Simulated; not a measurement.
# G0W0 on several functionals: CsSnBr3 (Pm-3m)

How much of the starting functional survives in the G0W0 gap of CsSnBr3 (Pm-3m)?

Method: G0W0 on several functionals, plane waves, PAW.

In doubt: masses and optical values from hybrid runs of this build are listed as unsure (step 4), which bears on the screening that GW takes from such a start.

## 1. Set-up

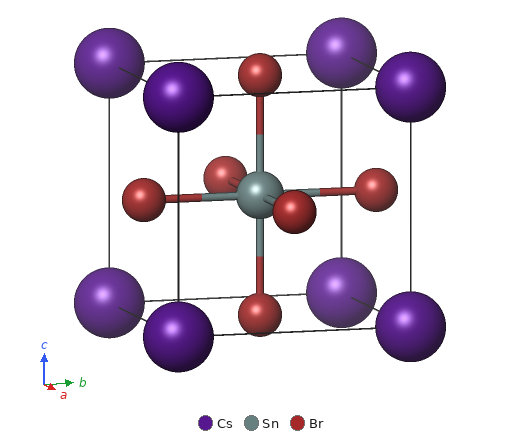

The cell as given, slightly off an axis (caesium purple, tin teal, bromine red). Some periodic images of atoms are drawn too.

The cell and positions are those that the Materials Project relaxed with its own functionals (PBE, PBE+U or r2SCAN), kept fixed. Spin-orbit coupling is left out unless a step names it. The default PAW set here is soft_2. Its files were made with PBE.

## 2. G0W0 on LDA

Now the one-shot GW correction: screening in the RPA, then the self-energy of the levels asked for.

This step: G0W0 on LDA, plane waves, PAW.

File input.yaml:

```yaml
crystal:
  lattice:
    - [5.83900561, 0.0, 0.0]
    - [0.0, 5.83900561, 0.0]
    - [0.0, 0.0, 5.83900561]
  atoms:
    - { symbol: Cs, position: [0.0, 0.0, 0.0] }
    - { symbol: Sn, position: [0.5, 0.5, 0.5] }
    - { symbol: Br, position: [0.5, 0.0, 0.5] }
    - { symbol: Br, position: [0.5, 0.5, 0.0] }
    - { symbol: Br, position: [0.0, 0.5, 0.5] }
kpoints:
  mp_grid: { grid: [4, 4, 4] }
hamiltonian:
  xc: lda
scf:
  occupations: { method: fixed }
gw:
  n_empty_bands: 1091
  ecut_chi: 180.0
  qp_bands: [v2, c2]
  qp_kpoints: band_edges
  screening: { model: contour_deformation }
```

Run with:

```console
$ dft run input.yaml --threads 3 --pin off --max-ram 92160MiB --backend cuda --events-out ev --progress --plain --runs-dir out --devices 1 --max-vram 13GiB  # rebuilt from the run's record
```

Numbers of over 12 decimals in the logs are rounded to 6 here.

Log:

```text
GPUs: using 1 of 1 available (devices: 1).
Engine: dft, x86_64-unknown-linux-gnu
Pseudopotentials: kind: paw
Pseudopotential: Cs, paw, valence charge 9, recommended cutoff 420 eV (normal), Cs.paw
Pseudopotential: Sn, paw, valence charge 14, recommended cutoff 420 eV (normal), Sn.paw
Pseudopotential: Br, paw, valence charge 7, recommended cutoff 420 eV (normal), Br.paw
Functional definition: SPW92
  exchange = slater_x
  correlation = pw_c
device memory: the entry about to start is reckoned to put 1.1 GiB on a device that reports 49.2 GiB free (of which the cap on the GPU budget leaves the run 13.0 GiB)
GPU FFT provider: cuFFT
GPU libraries: cuBLAS 13.8.2, cuFFT 12.4.0, cuSOLVER 12.3.4
Crystal: 5 atoms, lattice volume = 199.075 Å³
Basis set: ecut = 420 eV, 3887 PW (Γ)
Bands: 27, of which v1, the nominal top of the filled ones, is band 22 counted from 1 (21 counted from 0)
Symmetry: 48 space group operations
Space group: Pm-3m (ITA 221), of the structure as read, at distance tolerance 5.8e-5 Å
k-points: 10 of 64
Non-local potential: Cs, projectors of the file, l = 0: 3, l = 1: 2, l = 2: 2, l = 3: 2
Non-local potential: Sn, projectors of the file, l = 0: 2, l = 1: 2, l = 2: 2, l = 3: 2
Non-local potential: Br, projectors of the file, l = 0: 2, l = 1: 2, l = 2: 2
PAW form: soft (Blöchl's): semilocal exchange-correlation on the pseudo side does not see the compensation charge
PAW frozen core: Cs, regenerated for the run's functional, and the local potential with it (the file was generated under x = pbe(κ = 0.804, μ = 0.219515), c = pbe(β = 0.066725))
PAW frozen core: Sn, regenerated for the run's functional, and the local potential with it (the file was generated under x = pbe(κ = 0.804, μ = 0.219515), c = pbe(β = 0.066725))
PAW frozen core: Br, regenerated for the run's functional, and the local potential with it (the file was generated under x = pbe(κ = 0.804, μ = 0.219515), c = pbe(β = 0.066725))
PAW one-centre angular grid: Cs, 194 points (default); XC on 64 Gauss nodes
PAW one-centre angular grid: Sn, 590 points (default); XC on 64 Gauss nodes
PAW one-centre angular grid: Br, 110 points (default); XC on 64 Gauss nodes
Initial density: superposition of atomic densities (neutral atoms: chi_scale 0, normalization atom), corrected by the library's trained network
Initial wavefunctions: pseudopotential atomic-orbital guess
GPU buffer pool allocated for 64000 grid points (all kernels)
GPU transforms: local potential and band sums: pruned to the plane-wave sphere, on 40×40×40
Functional: x = slater, c = lda
SCF iter   1: F=—  HF=-19471.779121 eV  |F-HF|=—  |Δ(HF+E_count)|=         —  Δρ=3.96e-3  dr2=2.07e-2  ethr=1.77e-3  ⟨swp⟩=5.0  Hψ=1188  notcnv=0  defer=25
preconditioner: auto → Resta (q_TF=auto, 2.121 Å⁻¹)  ε∞=3.8  [insulator: Δε(μ)=0.430 eV  Ē_g=8.020 eV  n_scr=26 (ndim 8)  ℏωp=13.4 eV  f_vac=0.047  ε∞_Penn≈3.8]
SCF iter   2: F=—  HF=-19471.773146 eV  |F-HF|=—  |Δ(HF+E_count)|=   5.98e-3  Δρ=2.00e-3  dr2=6.84e-3  ethr=4.70e-5  ⟨swp⟩=3.0  Hψ=580  notcnv=0  defer=28
SCF iter   3: F=—  HF=-19471.771446 eV  |F-HF|=—  |Δ(HF+E_count)|=   1.70e-3  Δρ=3.07e-4  dr2=4.22e-4  ethr=1.56e-5  ⟨swp⟩=2.4  Hψ=476  notcnv=0  defer=28
SCF iter   4: F=—  HF=-19471.771392 eV  |F-HF|=—  |Δ(HF+E_count)|=   5.40e-5  Δρ=7.29e-5  dr2=3.81e-5  ethr=9.59e-7  ⟨swp⟩=2.0  Hψ=424  notcnv=0  defer=28
SCF iter   5: F=—  HF=-19471.771385 eV  |F-HF|=—  |Δ(HF+E_count)|=   7.02e-6  Δρ=2.90e-5  dr2=2.98e-6  ethr=8.65e-8  ⟨swp⟩=2.7  Hψ=468  notcnv=0  defer=26
SCF iter   6: F=—  HF=-19471.771384 eV  |F-HF|=—  |Δ(HF+E_count)|=   6.92e-7  Δρ=6.49e-6  dr2=1.31e-7  ethr=6.78e-9  ⟨swp⟩=2.2  Hψ=465  notcnv=0  defer=26
SCF iter   7: F=-19471.771385 eV  HF=-19471.771385 eV  |F-HF|=1.39e-9  |Δ(HF+E_count)|=   2.70e-8  Δρ=1.12e-6  dr2=4.14e-9  ethr=2.27e-10  ⟨swp⟩=10.8  Hψ=1111  notcnv=0
SCF 1 converged in 7 iterations: F = -19471.771385 eV  dr2 = 4.14e-9
  greatest PAW one-centre occupation: 0.993 electrons in one spin orbital (limit 2), on the Sn atom at site 1 (counted from 0), in its partial waves of l = 2
device memory: the entry about to start is reckoned to put 1.2 GiB (of the 1.3 GiB reckoned in all, the device holds 0.1 GiB already) on a device that reports 49.1 GiB free (of which the cap on the GPU budget leaves the run 12.9 GiB)
NSCF: frozen V_eff on 10 k-points, pencils in batches of 32, up to order 108
the band table was solved once the SCF had ended and its energy, with any forces and stress, was formed, with the checks that follow a solve (1281 applications of the Hamiltonian). They found nothing against the state; the energy, forces and stress were not computed again (output.eigenvalues in the input reference)
device memory: the entry about to start is reckoned to put 8.1 GiB on a device that reports 49.2 GiB free (of which the cap on the GPU budget leaves the run 13.0 GiB)
NSCF: frozen V_eff on 10 k-points
G₀W₀ screening: q 1/10
[... further progress lines ...]
SCF converged after 7 iterations
Free energy (F): -19471.771385 eV
Harris-Foulkes:  -19471.771385 eV  (|F-HF|=1.39e-9)
Internal energy: -19471.771385 eV  (E = F + TS)
E sigma→0 (E₀):  -19471.771385 eV
Fermi energy:    4.129256 eV
--- Per-component energies (eV) ---
  E_band       = -301.592990
  E_kinetic    = 727.960742
  E_local      = -2546.882539  (includes V_loc(G=0)·N_el)
  E_nonlocal   = 219.021772
  E_hartree    = 1122.346265
  E_xc         = -1335.510020
  E_vxc        = -539.391062  (∫ρ·V_xc dr)
  E_paw        = -15375.212814  (= ΣΔE_a)
  E_vpaw       = -406.992139  (= ΣTr[D̂ρ^β])
  E_aug_tail   = -0.000002  (compensation charges beyond the density's cutoff)
  E_ewald      = -2284.809775
  E_core_change = 1.314988  (= ΣΔE_core)
  E_smearing   = -0.000000  (= −TS)
  E_closure    = 0.000000  (closes the sum)
  Σ components = -19471.771385   (vs F -19471.771385, Δ=0.00e0)
--- Band table (eV; the first three rows and the last of 10) ---
  k-point 0: bands = [... 18 lower, 1.2495, 1.3825, 1.3825, 1.3825, 6.1147, 7.2715, 7.2715, 7.9874, ... 1 higher]
  k-point 1: bands = [... 18 lower, 1.1735, 1.3137, 1.3137, 1.4576, 6.7164, 7.3001, 7.6645, 7.7421, ... 1 higher]
  k-point 2: bands = [... 18 lower, 1.1017, 1.2602, 1.2602, 2.1954, 5.5740, 7.6199, 8.2261, 8.3568, ... 1 higher]
  k-point 9: bands = [... 18 lower, 1.7615, 1.7615, 1.7615, 4.1293, 4.5586, 4.5586, 4.5586, 7.6531, ... 1 higher]
--- G₀W₀: contour deformation, 8 samples at zero and on the imaginary axis and 2 off it, 64 q-points, 1091 empty bands' worth ---
  eigenvalues of the whole cell's RPA ε∞ on this k-mesh (on a slab, of 1 + 4πα/V) = 32.2258, 32.2258, 32.2258; static W/v taken at q = 0 is 0.031031
  bands read: the sum over 1113 bands ends inside a degenerate multiplet in 1 slot, whose members it reads at an even weight; the widest, k=1: bands 1113 to 1114 (counted from 1) at 1/2 each
  gw.qp_kpoints: band_edges: 3 of 10 stored k-points solved, in 1 pass; an edge of the gap read off the rows below is read off those points alone
    valence top: of the k-points left out ik 5 came nearest to being solved in a further pass, in band 22 (counted from 1, as in the quasiparticle table): it holds the edge there only if its correction is more favourable than any solved in that band by at least 0.946 eV; those differ by 0.557 eV
    conduction bottom: of the k-points left out ik 5 came nearest to being solved in a further pass, in band 24 (counted from 1, as in the quasiparticle table): it holds the edge there only if its correction is more favourable than any solved in that band by at least 0.540 eV; those differ by 0.144 eV
  `?` marks the rows in doubt; gw_qp.tsv's column doubts and the gw_qp event give each row's grounds
    ik  band        ε_KS         Σx   Σc(E_QP)       V_xc       Z   E_QP_lin       E_QP  E_QP is
     0    21      1.3825   -19.2420     2.6627   -15.7016  0.6798     0.4804     0.5047  root ?
     0    22      1.3825   -19.2420     2.6627   -15.7016  0.6798     0.4804     0.5047  root ?
     0    23      6.1147    -3.8065    -3.6413    -7.9159  0.7591     6.6135     6.5828  root
     0    24      7.2715    -3.3391    -3.6412    -7.4641  0.7574     7.7881     7.7553  root
     8    21      1.7548   -19.5506     2.5725   -16.0139  0.6848     0.8153     0.7906  root ?
     8    22      3.3499   -17.6629     0.4245   -16.8806  0.7092     2.9712     2.9921  root
     8    23      4.8422    -8.5208    -3.6907   -12.5517  0.7208     5.2008     5.1825  root
     8    24      4.8422    -8.5208    -3.6907   -12.5517  0.7208     5.2008     5.1825  root
     9    21      1.7615   -19.5715     2.5693   -16.0370  0.6849     0.8218     0.7963  root ?
     9    22      4.1293   -18.0967     0.0591   -17.7170  0.7144     3.7944     3.8088  root
     9    23      4.5586    -8.0195    -3.6539   -12.0223  0.7250     4.9273     4.9075  root
     9    24      4.5586    -8.0195    -3.6539   -12.0223  0.7250     4.9273     4.9075  root
```

It took 36 s on 1 × NVIDIA H100 80GB HBM3 (shared by 6 runs) with 3 threads of AMD EPYC 7R13 (Zen 3), shared host; peak memory 4.2 GiB.

Numbers from this step:

```
bands summed                                 : 1113
RPA ε∞ on this mesh (eigenvalues)            : 32.23, 32.23, 32.23
plane waves in the screening matrix          : 1045
q-points in the mesh                         : 64
G0W0 gap on the mesh                         : 1.099 eV
k of the valence top                         : -0.5, -0.5, -0.5
k of the conduction bottom                   : -0.5, -0.5, -0.5
starting gap on the mesh                     : 0.4293 eV
Z at the valence top                         : 0.7144
Z at the conduction bottom                   : 0.7250
least direct G0W0 gap on the computed points : 1.099 eV
```

The gap on the mesh goes from 0.43 eV to 1.10 eV, a correction of +0.67 eV. Between the two edge states, bare exchange in place of the xc potential would open the gap by 4.38 eV, and correlation takes back 3.71 eV.

## 3. G0W0 on PBE

One-shot GW remembers its start. Another functional's orbitals and levels show by how much.

This step: G0W0 on PBE, plane waves, PAW.

input.yaml, as its differences from that of step 2:

```diff
@@ -14,3 +14,3 @@
 hamiltonian:
-  xc: lda
+  xc: pbe
 scf:
```

Log:

```text
GPUs: using 1 of 1 available (devices: 1).
[...]
GPU FFT provider: cuFFT
GPU libraries: cuBLAS 13.8.2, cuFFT 12.4.0, cuSOLVER 12.3.4
Crystal: 5 atoms, lattice volume = 199.075 Å³
Basis set: ecut = 420 eV, 3887 PW (Γ)
Bands: 27, of which v1, the nominal top of the filled ones, is band 22 counted from 1 (21 counted from 0)
[... 1 set-up line as in the run before ...]
[...]
k-points: 10 of 64
[...]
GPU buffer pool allocated for 64000 grid points (all kernels)
[...]
SCF iter   1: F=—  HF=-20050.678293 eV  |F-HF|=—  |Δ(HF+E_count)|=         —  Δρ=1.29e-3  dr2=7.79e-3  ethr=1.77e-3  ⟨swp⟩=5.0  Hψ=1190  notcnv=0  defer=25
[...]
SCF iter   6: F=-20050.675788 eV  HF=-20050.675788 eV  |F-HF|=7.10e-8  |Δ(HF+E_count)|=   6.56e-7  Δρ=4.64e-6  dr2=6.37e-8  ethr=2.27e-10  ⟨swp⟩=10.6  Hψ=1467  notcnv=0
SCF 1 converged in 6 iterations: F = -20050.675788 eV  dr2 = 6.37e-8
[...]
NSCF: frozen V_eff on 10 k-points, pencils in batches of 32, up to order 108
[...]
NSCF: frozen V_eff on 10 k-points
G₀W₀ screening: q 1/10
[... further progress lines ...]
SCF converged after 6 iterations
Free energy (F): -20050.675788 eV
[...]
Internal energy: -20050.675788 eV  (E = F + TS)
E sigma→0 (E₀):  -20050.675788 eV
Fermi energy:    4.542287 eV
[...]
--- Band table (eV; the first three rows and the last of 10) ---
  k-point 0: bands = [... 18 lower, 1.5416, 1.6728, 1.6728, 1.6728, 6.7875, 7.8283, 7.8283, 8.4760, ... 1 higher]
  k-point 1: bands = [... 18 lower, 1.4730, 1.6066, 1.6066, 1.7785, 7.3586, 7.7611, 8.2160, 8.2813, ... 1 higher]
  k-point 2: bands = [... 18 lower, 1.4077, 1.5559, 1.5559, 2.5529, 6.0224, 8.2220, 8.8563, 8.8702, ... 1 higher]
  k-point 9: bands = [... 18 lower, 2.0391, 2.0391, 2.0391, 4.5423, 5.0390, 5.0390, 5.0390, 8.2729, ... 1 higher]
[...]
0    21      1.6728   -19.2704     2.6651   -15.4665  0.6847     0.5672     0.5340  root
     0    22      1.6728   -19.2704     2.6651   -15.4665  0.6847     0.5672     0.5340  root
     0    23      6.7875    -3.7507    -3.4636    -7.2728  0.7635     6.8462     6.8459  root
     0    24      7.8283    -3.4328    -3.4755    -7.0846  0.7621     8.0076     8.0045  root
     8    21      2.0329   -19.5747     2.6076   -15.7869  0.6895     0.8993     0.8527  root
     8    22      3.7502   -17.6079     0.5054   -16.4860  0.7137     3.0992     3.1337  root
     8    23      5.3092    -8.4237    -3.5654   -12.0494  0.7244     5.3697     5.3695  root
     8    24      5.3092    -8.4237    -3.5654   -12.0494  0.7244     5.3697     5.3695  root
     9    21      2.0391   -19.5940     2.6053   -15.8084  0.6896     0.9056     0.8589  root
     9    22      4.5423   -18.0605     0.1511   -17.3270  0.7188     3.9279     3.9599  root
     9    23      5.0390    -7.9729    -3.5218   -11.5509  0.7283     5.0955     5.0953  root
     9    24      5.0390    -7.9729    -3.5218   -11.5509  0.7283     5.0955     5.0953  root
```

Wall time 34 s (1 × NVIDIA H100 80GB HBM3 (shared by 6 runs) with 3 threads); peak memory 4.3 GiB; 67 s of CPU time.

This step gave:

| Quantity | Value |
| --- | --- |
| bands summed | 1113 |
| RPA ε∞ on this mesh (eigenvalues) | 23.59, 23.59, 23.59 |
| plane waves in the screening matrix | 1045 |
| q-points in the mesh | 64 |
| G0W0 gap on the mesh | 1.135 eV |
| k of the valence top | -0.5, -0.5, -0.5 |
| k of the conduction bottom | -0.5, -0.5, -0.5 |
| starting gap on the mesh | 0.4967 eV |
| Z at the valence top | 0.7188 |
| Z at the conduction bottom | 0.7283 |
| least direct G0W0 gap on the computed points | 1.135 eV |

Against the run with 4×4×4 mesh, 1091 empty bands, screening to 180 eV on LDA, the gap moves by +0.04 eV, while the start moved by +0.07 eV.

## 4. G0W0 on HSE06

This step: G0W0 on HSE06, plane waves, PAW.

input.yaml, as its differences from that of step 3:

```diff
@@ -14,3 +14,3 @@
 hamiltonian:
-  xc: pbe
+  xc: hse06
 scf:
```

Log:

```text
GPUs: using 1 of 1 available (devices: 1).
[...]
davidson cushion auto → on  (no smearing: the cushion is to keep the highest requested band from converging to the state above it; pin scf.eigensolver.cushion to override)
[...]
GPU FFT provider: cuFFT
GPU libraries: cuBLAS 13.8.2, cuFFT 12.4.0, cuSOLVER 12.3.4
Crystal: 5 atoms, lattice volume = 199.075 Å³
Basis set: ecut = 420 eV, 3887 PW (Γ)
[...]
8    23      5.5097    -8.1248    -3.4512   -11.6048  0.7673     5.5384     5.5384  root
     8    24      5.5097    -8.1248    -3.4512   -11.6048  0.7673     5.5384     5.5384  root
     9    21      1.2068   -19.5995     2.2887   -16.6581  0.7363     0.5174     0.5541  root
     9    22      4.2996   -18.0051     0.0417   -17.4322  0.7632     3.7505     3.7683  root
     9    23      5.2327    -7.7446    -3.4042   -11.1748  0.7706     5.2587     5.2587  root
     9    24      5.2327    -7.7446    -3.4042   -11.1748  0.7706     5.2587     5.2587  root
[key lines of the parts left out:]
Free energy (F): -20065.416762 eV
Fermi energy:    4.299569 eV
```

The job ended after 2.7 min (1 × NVIDIA H100 80GB HBM3 (shared by 6 runs) with 3 threads; peak memory 4.3 GiB).

Numbers from this step:

| Property | Result |
| --- | --- |
| bands summed | 1113 |
| RPA ε∞ on this mesh (eigenvalues) | 8.712, 8.712, 8.712 |
| plane waves in the screening matrix | 1045 |
| G0W0 gap on the mesh | 1.490 eV |
| k of the valence top | -0.5, -0.5, -0.5 |
| k of the conduction bottom | -0.5, -0.5, -0.5 |
| starting gap on the mesh | 0.9331 eV |
| least direct G0W0 gap on the computed points | 1.490 eV |

Against the run with 4×4×4 mesh, 1091 empty bands, screening to 180 eV on PBE, the gap moves by +0.35 eV, while the start moved by +0.44 eV.

## 5. The starts together

All on the 4×4×4 mesh with 1091 empty bands and screening to 180 eV. Times are wall times on 1 × NVIDIA H100 80GB HBM3 (shared by 6 runs) with 3 threads of AMD EPYC 7R13 (Zen 3), shared host, good to a factor of about two.

```
start  starting gap (eV)  shift (eV)  G0W0 gap (eV)  RPA ε∞ (harmonic mean)  Z (valence, conduction)     time
  LDA               0.43       +0.67           1.10                   32.23               0.71, 0.73     36 s
  PBE               0.50       +0.64           1.14                   23.59               0.72, 0.73     34 s
HSE06               0.93       +0.56           1.49                    8.71               0.76, 0.77  2.7 min
```

How the two edges are built up, in eV (the quasiparticle level is the starting level plus Σx plus Σc less Vxc):

| run | edge | start | Σx | Σc | Vxc | Z | QP |
| --- | --- | --- | --- | --- | --- | --- | --- |
| LDA | valence top | 4.13 | -18.10 | 0.06 | -17.72 | 0.71 | 3.81 |
| LDA | conduction bottom | 4.56 | -8.02 | -3.65 | -12.02 | 0.72 | 4.91 |
| PBE | valence top | 4.54 | -18.06 | 0.15 | -17.33 | 0.72 | 3.96 |
| PBE | conduction bottom | 5.04 | -7.97 | -3.52 | -11.55 | 0.73 | 5.10 |
| HSE06 | valence top | 4.30 | -18.01 | 0.04 | -17.43 | 0.76 | 3.77 |
| HSE06 | conduction bottom | 5.23 | -7.74 | -3.40 | -11.17 | 0.77 | 5.26 |

For a hybrid start, Vxc holds its share of exact exchange.

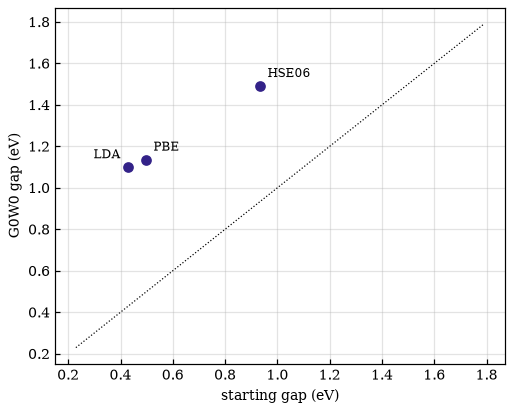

G0W0 gap against starting gap; on the dotted line the correction would vanish.

## 6. Outcome

| Quantity | Value |
| --- | --- |
| G0W0@LDA | 1.10 eV (start 0.43 eV) |
| G0W0@PBE | 1.14 eV (start 0.50 eV) |
| G0W0@HSE06 | 1.49 eV (start 0.93 eV) |
| known limits | not at the basis limit; mesh may overstate the screening; no spin-orbit coupling; coarse k mesh |

In words: The starting gaps span 0.50 eV and the G0W0 gaps 0.39 eV. Between LDA and HSE06, 0.39 eV of the 0.50 eV survives, 78 %. The smallest correction, +0.56 eV, is on HSE06, the start nearest to reproducing itself. Bands and cutoff are finite, so the gap is not at the basis limit. The miss can reach some tenths of an eV and take either sign; the mesh is an error of its own. The 4×4×4 mesh is coarse for this cell (its supercell is 23 Å along the shortest edge). The RPA ε∞ on it, from the LDA start, is 32.23; such meshes misread the long-range screening, most where the gap is narrow. This is the ideal cubic cell; many perovskites, halides above all, are cubic only on average, and local tilts or off-centring can widen the gap. For the LDA start: The RPA ε∞ on this mesh reaches over 25; with a narrow direct gap a coarse mesh can overstate it, and the correction is then too small. The many-body steps are scalar-relativistic: spin-orbit coupling is not in them.

[Paths, hosts, dates, memory and timing lines, banners, echoed tables and standing remarks are left out of the program output.]

[Logs are printed without paths, hosts, clocks, repeated set-up lines and the standing remarks that a program may print on its own settings, such as how far it seeks lower states.]

[Runs of the session that timed out or met a known fault of the program may be left out.]

[Cells called generated may have been cut or substituted from an entry of the Crystallography Open Database or the Materials Project.]

[Hosts, paths, dates, database ids (printed as entryN), source tags and the programs' standing remarks are cut or masked in the printed files.]
